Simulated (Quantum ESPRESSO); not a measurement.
# X-ray absorption near the Cl K edge of ZrCl, by direction of the field

ZrCl, trigonal, space group P3̄m1 (No. 164), a = 3.347 Å and c = 9.568 Å. The nearest neighbours of the Cl atom in question are three Zr at 2.64 Å. Quantum ESPRESSO's XSpectra gave the spectrum, with LDA and dipole transitions into the empty bands. One of the 12 atoms of the repeated cell carries a core hole, and the excited electron sits in the lowest empty state. Each line is drawn as a Lorentzian of 0.4 eV half width that widens to 1.75 eV at 25 eV.

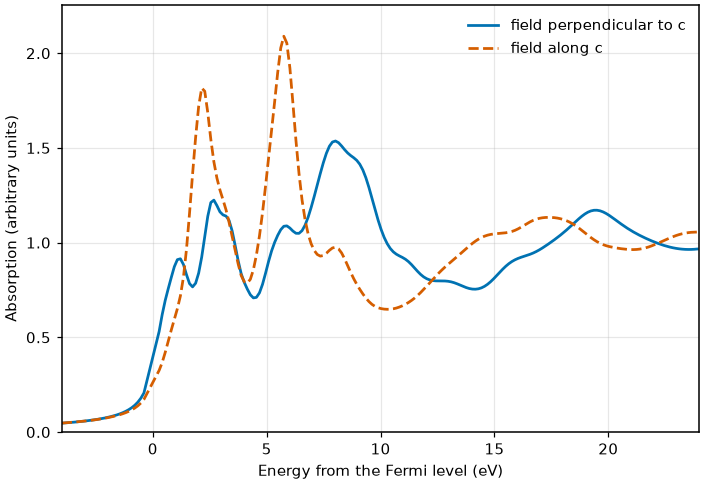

The highest maximum belongs to the field along c, at 5.8 eV; the curve for the field perpendicular to c peaks at 8.0 eV with 74 % of that height. The 1s level is round, so the dependence on direction comes from the empty p states alone. The curves are means over the equivalent atoms of the cell. With holes 5.8 Å apart the shape may not be converged with the size of the cell. Whether ZrCl takes this structure at room conditions isn't tested here.

Values given without a source come from calculations.

What the underlying runs cost (LDA, ZrCl, cutoff 51 Ry), all on 4 MPI ranks of Arm Neoverse V2, shared host:

| program | run | atoms | k-mesh | core hole | wall time |
| --- | --- | --- | --- | --- | --- |
| Quantum ESPRESSO's pw.x | SCF | 4 | 9×9×3 | – | 15 s |
| Quantum ESPRESSO's pw.x | SCF | 12 | 5×5×3 | XCH | 74 s |
| Quantum ESPRESSO's xspectra.x | absorption spectrum | 12 | 6×6×3 | XCH | 5.9 min |

Each time is that of one step. Some steps read the files of earlier runs, which need not all be listed here.

[This study's Quantum ESPRESSO runs used version 7.5.]
